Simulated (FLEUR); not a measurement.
# SrMn2P2: which magnetic order is lowest, part 2 of 3

Aim: find out whether SrMn2P2 carries moments, and which collinear order costs least.

FLEUR MaX-R8.1; LDA (VWN); all-electron FLAPW, Dirac cores, scalar-relativistic bands. The settings are cheaper than careful work needs.

So far. Step 2 (Run 1 (ferro ++)): After 27 cycles the largest moment stands at 1.87 μB.

## (3) Run 2 (antiferro +-)

An opposed order shows whether neighbours prefer unlike signs.

Contents of inp.xml:

```
<?xml version="1.0" encoding="UTF-8" standalone="no"?>
<fleurInput fleurInputVersion="0.39">
   <comment>
      SrMn2P2
   </comment>
   <calculationSetup>
      <cutoffs Kmax="4.4" Gmax="13.2" GmaxXC="13.2" numbands="0"/>
      <scfLoop itmax="90" minDistance="0.00002" maxIterBroyd="15" imix="Anderson" alpha="0.05" precondParam="0.5" spinf="2.0" sdNocoIR="T"/>
      <coreElectrons ctail="T" frcor="F" kcrel="0" coretail_lmax="0"/>
      <xcFunctional name="vwn" relativisticCorrections="F"/>
      <magnetism jspins="2"/>
      <soc l_soc="F" theta="0.0" phi="0.0" spav="F"/>
      <expertModes spex="0" secvar="F"/>
      <geometryOptimization l_f="F" forcealpha="1.0" forcemix="BFGS" epsdisp="0.00001" epsforce="0.00001"/>
      <ldaU l_linMix="F" mixParam="0.05" spinf="1.0"/>
   </calculationSetup>
   <cell>
      <bzIntegration valenceElectrons="50.0" mode="hist" fermiSmearingEnergy="0.00183747">
         <kPointListSelection listName="default-1"/>
         <xi:include xmlns:xi="http://www.w3.org/2001/XInclude" href="kpts.xml"> </xi:include>
      </bzIntegration>
      <xi:include xmlns:xi="http://www.w3.org/2001/XInclude" href="sym.xml"> </xi:include>
      <bulkLattice scale="1.0">
         <bravaisMatrix>
            <row-1>    7.2787079598246507     0.0000000000000000     0.0000000000000000</row-1>
            <row-2>   -3.6393539799028765     6.3035459999352748     0.0000000000000000</row-2>
            <row-3>    0.0000000000000000     0.0000000000000000    13.4657102631900738</row-3>
         </bravaisMatrix>
      </bulkLattice>
   </cell>
   <atomSpecies>
      <species name="Strontium (Sr)" element="Sr" atomicNumber="38">
         <mtSphere radius="2.8" gridPoints="925" logIncrement="0.014"/>
         <atomicCutoffs lmax="12" lnonsphr="8"/>
         <electronConfig flipSpins="F">
            <coreConfig>(1s1/2) (2s1/2) (2p1/2) (2p3/2) (3s1/2) (3p1/2) (3p3/2) (3d3/2) (3d5/2)</coreConfig>
            <valenceConfig>(4s1/2) (4p1/2) (4p3/2) (5s1/2)</valenceConfig>
         </electronConfig>
         <energyParameters s="5" p="5" d="4" f="4"/>
         <lo type="SCLO" l="0" n="4" eDeriv="0"/>
         <lo type="SCLO" l="1" n="4" eDeriv="0"/>
      </species>
      <species name="Manganese 3.500" element="Mn" atomicNumber="25">
         <mtSphere radius="2.53" gridPoints="837" logIncrement="0.015"/>
         <atomicCutoffs lmax="12" lnonsphr="8"/>
         <electronConfig flipSpins="F">
            <coreConfig>(1s1/2) (2s1/2) (2p1/2) (2p3/2)</coreConfig>
            <valenceConfig>(3s1/2) (3p1/2) (3p3/2) (4s1/2) (3d3/2) (3d5/2)</valenceConfig>
            <stateOccupation state="(3d3/2)" spinUp="1.25" spinDown="0.75"/>
            <stateOccupation state="(3d5/2)" spinUp="3.0" spinDown="0.0"/>
         </electronConfig>
         <energyParameters s="4" p="4" d="3" f="4"/>
         <lo type="SCLO" l="0" n="3" eDeriv="0"/>
         <lo type="SCLO" l="1" n="3" eDeriv="0"/>
      </species>
      <species name="Manganese -3.500" element="Mn" atomicNumber="25">
         <mtSphere radius="2.53" gridPoints="837" logIncrement="0.015"/>
         <atomicCutoffs lmax="12" lnonsphr="8"/>
         <electronConfig flipSpins="F">
            <coreConfig>(1s1/2) (2s1/2) (2p1/2) (2p3/2)</coreConfig>
            <valenceConfig>(3s1/2) (3p1/2) (3p3/2) (4s1/2) (3d3/2) (3d5/2)</valenceConfig>
            <stateOccupation state="(3d3/2)" spinUp="0.75" spinDown="1.25"/>
            <stateOccupation state="(3d5/2)" spinUp="0.0" spinDown="3.0"/>
         </electronConfig>
         <energyParameters s="4" p="4" d="3" f="4"/>
         <lo type="SCLO" l="0" n="3" eDeriv="0"/>
         <lo type="SCLO" l="1" n="3" eDeriv="0"/>
      </species>
      <species name="Phosphorous (P)" element="P" atomicNumber="15">
         <mtSphere radius="1.65" gridPoints="547" logIncrement="0.021"/>
         <atomicCutoffs lmax="12" lnonsphr="8"/>
         <electronConfig flipSpins="F">
            <coreConfig>(1s1/2) (2s1/2) (2p1/2) (2p3/2)</coreConfig>
            <valenceConfig>(3s1/2) (3p1/2) (3p3/2)</valenceConfig>
            <stateOccupation state="(3p1/2)" spinUp="0.500000" spinDown="0.500000"/>
            <stateOccupation state="(3p3/2)" spinUp="1.000000" spinDown="1.000000"/>
         </electronConfig>
         <energyParameters s="3" p="3" d="3" f="4"/>
      </species>
   </atomSpecies>
   <atomGroups>
      <atomGroup species="Strontium (Sr)">
         <relPos label="                   1">.0000000000 .0000000000 .0000000000</relPos>
         <force calculate="T" relaxXYZ="TTT"/>
      </atomGroup>
      <atomGroup species="Manganese 3.500">
         <relPos label="                   2">-1.000/3.000 1.000/3.000 .3877740000</relPos>
         <force calculate="T" relaxXYZ="TTT"/>
      </atomGroup>
      <atomGroup species="Manganese -3.500">
         <relPos label="                   3">1.000/3.000 -1.000/3.000 -.3877740000</relPos>
         <force calculate="T" relaxXYZ="TTT"/>
      </atomGroup>
      <atomGroup species="Phosphorous (P)">
         <relPos label="                   4">-1.000/3.000 1.000/3.000 -.2940590000</relPos>
         <force calculate="T" relaxXYZ="TTT"/>
      </atomGroup>
      <atomGroup species="Phosphorous (P)">
         <relPos label="                   5">1.000/3.000 -1.000/3.000 .2940590000</relPos>
         <force calculate="T" relaxXYZ="TTT"/>
      </atomGroup>
   </atomGroups>
   <output dos="F" band="F" slice="F">
      <bandDOS minEnergy="-.5*Htr" maxEnergy="0.5*Htr" sigma="0.015" storeEVData="T"/>
      <plotting iplot="0" polar="F">
         <plot TwoD="T" vec1="  1.0  0.0  0.0" vec2="  0.0  1.0  0.0" vec3="  0.0  0.0  1.0" zero="  0.0  0.0  0.0" file="plot"/>
      </plotting>
      <moessbauerParams electricFieldGradient="F" isomerShift="F" coreHyperfine="F" valenceHyperfine="F"/>
   </output>
</fleurInput>
```

Contents of crystal.txt:

```
SrMn2P2
&input film=F cartesian=F /
3.85172637721  0.00000000000  0.00000000000
-1.92586318860  3.33569289109  0.00000000000
0.00000000000  0.00000000000  7.12574700000
1.8897261246
1.0 1.0 1.0

5
38 0.00000000000  0.00000000000  0.00000000000
25 0.66666666667  0.33333333333  0.38777400000 : 3.500
25 0.33333333333  0.66666666667  0.61222600000 : -3.500
15 0.66666666667  0.33333333333  0.70594100000
15 0.33333333333  0.66666666667  0.29405900000

&kpt div1=6 div2=6 div3=6 gamma=T /
```

Started as:

```console
OMP_NUM_THREADS=1 inpgen -f crystal.txt > inpgen.log  # inp.xml is then edited as shown
OMP_NUM_THREADS=1 mpirun -n 4 fleur_MPI > fleur.log
```

Log:

```text
[banner, memory and clock lines left out]
Welcome to FLEUR        (www.flapw.de)
      MaX-Release 8.1          (www.max-centre.eu)

 ========== k-point set info ==========
 Selected k-point list: default-1
 k-point list type: mesh
 0 x 0 x 0
 Number of k points: 36

 ------------Calculation Setup---------------------------
 Number of PE/node        :            4
 Number of OMP-threads    :            1
 k-points in parallel     :            4
 pe's per k-point         :            1
 No of k-point loops      :            9
 Eigenvalue solver        :       lapack
 Number of basis functions:          933
 Approximate size of matrices (H+S) per k-point:         0.026 GB
 Iteration:     1   Distance:      10.42086301 me/bohr^3
 Iteration:     2   Distance:       9.35073118 me/bohr^3
 Iteration:     3   Distance:       7.46208778 me/bohr^3
 Iteration:     4   Distance:       4.63407684 me/bohr^3
 Iteration:     5   Distance:       4.11433983 me/bohr^3
 Iteration:     6   Distance:       2.48627650 me/bohr^3
 Iteration:     7   Distance:       1.92478030 me/bohr^3
 Iteration:     8   Distance:       2.05307168 me/bohr^3
 Iteration:     9   Distance:       0.91865790 me/bohr^3
 Iteration:    10   Distance:       0.72186707 me/bohr^3
 Iteration:    11   Distance:       0.25666993 me/bohr^3
 Iteration:    12   Distance:       0.24362370 me/bohr^3
 Iteration:    13   Distance:       0.11540442 me/bohr^3
 Iteration:    14   Distance:       0.12803428 me/bohr^3
 Iteration:    15   Distance:       0.02580638 me/bohr^3
 Iteration:    16   Distance:       0.02539778 me/bohr^3
 Iteration:    17   Distance:       0.02031040 me/bohr^3
 Iteration:    18   Distance:       0.01178495 me/bohr^3
 Iteration:    19   Distance:       0.00577571 me/bohr^3
 Iteration:    20   Distance:       0.00441985 me/bohr^3
 Iteration:    21   Distance:       0.00804789 me/bohr^3
 Iteration:    22   Distance:       0.00070798 me/bohr^3
 Iteration:    23   Distance:       0.00042055 me/bohr^3
 Iteration:    24   Distance:       0.00036690 me/bohr^3
 Iteration:    25   Distance:       0.00010221 me/bohr^3
 Iteration:    26   Distance:       0.00017082 me/bohr^3
 Iteration:    27   Distance:       0.00003119 me/bohr^3
 Iteration:    28   Distance:       0.00001215 me/bohr^3

 ********************************************************************
 Run finished successfully
 Stop message:
   all done
 ********************************************************************

--- out.xml (last complete iteration) ---
<iteration numberForCurrentRun="   28" overallNumber="   28">
         [... left out ...]
         <bandgap value="0.0000000001" units="eV"/>
         <sumValenceSingleParticleEnergies value="-27.5215466826" units="Htr"/>
         <FermiEnergy value="0.2959661740" units="Htr"/>
         <valenceDensity>
            <mtCharges spin="1">
               <mtCharge atomType="1" total="4.1819818" s="1.0435256" p="2.9390878" d="0.1858393" f="0.0113610"/>
               <mtCharge atomType="2" total="8.4625619" s="1.2389399" p="3.2990141" d="3.8928188" f="0.0239837"/>
               <mtCharge atomType="3" total="6.0441519" s="1.2069194" p="3.2541186" d="1.5490189" f="0.0253646"/>
               <mtCharge atomType="4" total="0.8786098" s="0.3592335" p="0.5014219" d="0.0170275" f="0.0008085"/>
               <mtCharge atomType="5" total="0.8627162" s="0.3581781" p="0.4808179" d="0.0222780" f="0.0012803"/>
            </mtCharges>
            <mtCharges spin="2">
               <mtCharge atomType="1" total="4.1819818" s="1.0435256" p="2.9390878" d="0.1858393" f="0.0113610"/>
               <mtCharge atomType="2" total="6.0441519" s="1.2069194" p="3.2541186" d="1.5490189" f="0.0253646"/>
               <mtCharge atomType="3" total="8.4625620" s="1.2389399" p="3.2990141" d="3.8928188" f="0.0239837"/>
               <mtCharge atomType="4" total="0.8627162" s="0.3581781" p="0.4808179" d="0.0222780" f="0.0012803"/>
               <mtCharge atomType="5" total="0.8786098" s="0.3592335" p="0.5014219" d="0.0170275" f="0.0008085"/>
            </mtCharges>
            <spinDependentCharge spin="1" total="25.0000000" interstitial="4.5699783" mtSpheres="20.4300217"/>
            <spinDependentCharge spin="2" total="25.0000000" interstitial="4.5699783" mtSpheres="20.4300217"/>
            <totalCharge value="49.9999999999"/>
         </valenceDensity>
         [... left out ...]
         <magneticMomentsInMTSpheres units="muBohr">
            <globalMagMoment atomType="1" vec="0.00000   0.00000   0.00000"/>
            <localMagMoment atomType="1" vec="0.00000   0.00000   0.00000"/>
            <globalMagMoment atomType="2" vec="0.00000   0.00000   2.41841"/>
            <localMagMoment atomType="2" vec="0.00000   0.00000   2.41841"/>
            <globalMagMoment atomType="3" vec="0.00000   0.00000  -2.41841"/>
            <localMagMoment atomType="3" vec="0.00000   0.00000  -2.41841"/>
            <globalMagMoment atomType="4" vec="0.00000   0.00000   0.01589"/>
            <localMagMoment atomType="4" vec="0.00000   0.00000   0.01589"/>
            <globalMagMoment atomType="5" vec="0.00000   0.00000  -0.01589"/>
            <localMagMoment atomType="5" vec="0.00000   0.00000  -0.01589"/>
         </magneticMomentsInMTSpheres>
         [... left out ...]
         <totalEnergy value="    -6171.4553687847" units="Htr">
            <sumOfEigenvalues value="    -3584.1068150796">
               <coreElectrons value="-3556.5852683970"/>
               <valenceElectrons value="-27.5215466826"/>
            </sumOfEigenvalues>
            <densityCoulombPotentialIntegral value="-9553.5925772804"/>
            <densityEffectivePotentialIntegral value="-9879.4663998007"/>
            <chargeDenXCDenIntegral value="-246.1625315637"/>
            <FockExchangeEnergyValence value="0.0000000000"/>
            <FockExchangeEnergyCore value="0.0000000000"/>
         [... left out ...]
            <tkbTimesEntropy value="0.0015448709"/>
            <freeEnergy value="-6171.4569136556"/>
            <extrapolationTo0K value="-6171.4561412202"/>
         </totalEnergy>
         <densityConvergence units="me/bohr^3">
            <chargeDensity spin="1" distance="0.0000062957"/>
            <chargeDensity spin="2" distance="0.0000062976"/>
            <overallChargeDensity distance="0.0000033252"/>
            <spinDensity distance="0.0000121464"/>
         </densityConvergence>
      </iteration>
```

Run time: 4.4 min. Hardware: 4 MPI ranks of Intel Xeon 6975P-C (Granite Rapids), shared host; peak memory 0.69 GiB; 18 min of CPU time.

Spin moment in the muffin-tin sphere by atom:

| atom | spin moment in the muffin-tin sphere (μB) |
| --- | --- |
| Sr1 | 0.00 |
| Mn2 | 2.42 |
| Mn3 | -2.42 |
| P4 | 0.02 |
| P5 | -0.02 |

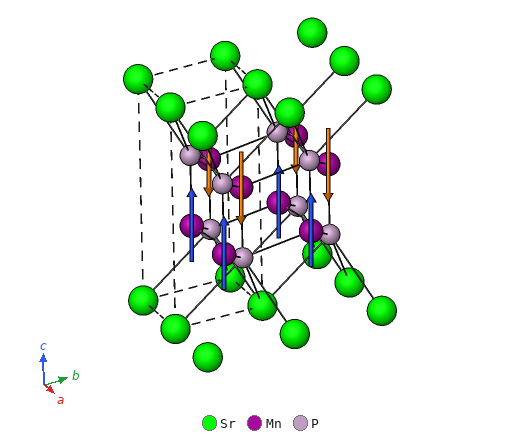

Spin moment in the muffin-tin sphere as arrows, the longest 2.42 μB. Up and down stand for the sign. Arrows give size and sign along the axis of quantisation, drawn up and down the page. The two directions have two colours. Bonds to atoms that aren't drawn are left out. 2×2×1 cells are drawn. Some periodic images of atoms are drawn too.

Read from the output:

- free energy: -167933.8978 eV
- program's band gap on this mesh (in a metal only a level spacing): 1.00e-10 eV
- magnetization: 0 μB
- final state: antiferromagnetic

It lies 7.87 meV a seeded atom under the first start, and its largest moment is 2.42 μB against 1.87 μB.

## (4) Order 3, typed as no spin polarisation

A spinless run gives the zero against which the gain from the moments is read.

Changes to inp.xml since step 3:

```diff
@@ -10,3 +10,3 @@
       <xcFunctional name="vwn" relativisticCorrections="F"/>
-      <magnetism jspins="2"/>
+      <magnetism jspins="1"/>
       <soc l_soc="F" theta="0.0" phi="0.0" spav="F"/>
@@ -42,3 +42,3 @@
       </species>
-      <species name="Manganese 3.500" element="Mn" atomicNumber="25">
+      <species name="Manganese (Mn)" element="Mn" atomicNumber="25">
          <mtSphere radius="2.53" gridPoints="837" logIncrement="0.015"/>
@@ -48,17 +48,4 @@
             <valenceConfig>(3s1/2) (3p1/2) (3p3/2) (4s1/2) (3d3/2) (3d5/2)</valenceConfig>
-            <stateOccupation state="(3d3/2)" spinUp="1.25" spinDown="0.75"/>
-            <stateOccupation state="(3d5/2)" spinUp="3.0" spinDown="0.0"/>
-         </electronConfig>
-         <energyParameters s="4" p="4" d="3" f="4"/>
-         <lo type="SCLO" l="0" n="3" eDeriv="0"/>
-         <lo type="SCLO" l="1" n="3" eDeriv="0"/>
-      </species>
-      <species name="Manganese -3.500" element="Mn" atomicNumber="25">
-         <mtSphere radius="2.53" gridPoints="837" logIncrement="0.015"/>
-         <atomicCutoffs lmax="12" lnonsphr="8"/>
-         <electronConfig flipSpins="F">
-            <coreConfig>(1s1/2) (2s1/2) (2p1/2) (2p3/2)</coreConfig>
-            <valenceConfig>(3s1/2) (3p1/2) (3p3/2) (4s1/2) (3d3/2) (3d5/2)</valenceConfig>
-            <stateOccupation state="(3d3/2)" spinUp="0.75" spinDown="1.25"/>
-            <stateOccupation state="(3d5/2)" spinUp="0.0" spinDown="3.0"/>
+            <stateOccupation state="(3d3/2)" spinUp="1.000000" spinDown="1.000000"/>
+            <stateOccupation state="(3d5/2)" spinUp="1.500000" spinDown="1.500000"/>
          </electronConfig>
@@ -85,7 +72,4 @@
       </atomGroup>
-      <atomGroup species="Manganese 3.500">
+      <atomGroup species="Manganese (Mn)">
          <relPos label="                   2">-1.000/3.000 1.000/3.000 .3877740000</relPos>
-         <force calculate="T" relaxXYZ="TTT"/>
-      </atomGroup>
-      <atomGroup species="Manganese -3.500">
          <relPos label="                   3">1.000/3.000 -1.000/3.000 -.3877740000</relPos>
@@ -95,5 +79,2 @@
          <relPos label="                   4">-1.000/3.000 1.000/3.000 -.2940590000</relPos>
-         <force calculate="T" relaxXYZ="TTT"/>
-      </atomGroup>
-      <atomGroup species="Phosphorous (P)">
          <relPos label="                   5">1.000/3.000 -1.000/3.000 .2940590000</relPos>
```

Changes to crystal.txt since step 3:

```diff
@@ -10,4 +10,4 @@
 38 0.00000000000  0.00000000000  0.00000000000
-25 0.66666666667  0.33333333333  0.38777400000 : 3.500
-25 0.33333333333  0.66666666667  0.61222600000 : -3.500
+25 0.66666666667  0.33333333333  0.38777400000
+25 0.33333333333  0.66666666667  0.61222600000
 15 0.66666666667  0.33333333333  0.70594100000
```

Log:

```text
[banner, memory and clock lines left out]
Welcome to FLEUR        (www.flapw.de)
      MaX-Release 8.1          (www.max-centre.eu)

 ========== k-point set info ==========
 Selected k-point list: default-1
 k-point list type: mesh
 0 x 0 x 0
 Number of k points: 36

 [... set-up left out ...]
 Iteration:     1   Distance:      13.86537528 me/bohr^3
 Iteration:     2   Distance:      10.82280395 me/bohr^3
 Iteration:     3   Distance:       8.94946137 me/bohr^3
 Iteration:     4   Distance:       5.49096179 me/bohr^3
 Iteration:     5   Distance:       3.65496731 me/bohr^3
[...]
<FermiEnergy value="0.2899525579" units="Htr"/>
         [... left out ...]
         <totalEnergy value="    -6171.4430324688" units="Htr">
            <sumOfEigenvalues value="    -3584.5163366773">
               <coreElectrons value="-3557.0160454123"/>
               <valenceElectrons value="-27.5002912650"/>
            </sumOfEigenvalues>
         [... left out ...]
            <freeEnergy value="-6171.4456038303"/>
            <extrapolationTo0K value="-6171.4443181495"/>
         </totalEnergy>
         <densityConvergence units="me/bohr^3">
            <chargeDensity spin="1" distance="0.0000190345"/>
         </densityConvergence>
      </iteration>
```

Elapsed: 50 s, on 4 MPI ranks; peak memory 0.42 GiB; 3.3 min of CPU time.

Read from the output:

```yaml
free_energy: -167933.5900 eV
program_s_band_gap_on_this_mesh_in_a_metal_only_a_level_spacing: 0.006010 eV
final_state: non-magnetic (no spin polarisation)
```

It lies 146 meV a seeded atom over the first start.

(Continued in part 3 of 3.)

[Logs and program files are shortened in this print: banners, set-up blocks, solver, clock and traceback lines can be left out without a mark of their own.]

[Logs are printed without paths, hosts, clocks, repeated set-up lines and the standing remarks that a program may print on its own settings, such as how far it seeks lower states.]

[Hosts, paths, dates, database ids (printed as entryN), source tags and the programs' standing remarks are cut or masked in the printed files.]

[Where a cell is said to come from a database of computed structures, the database is the Materials Project.]
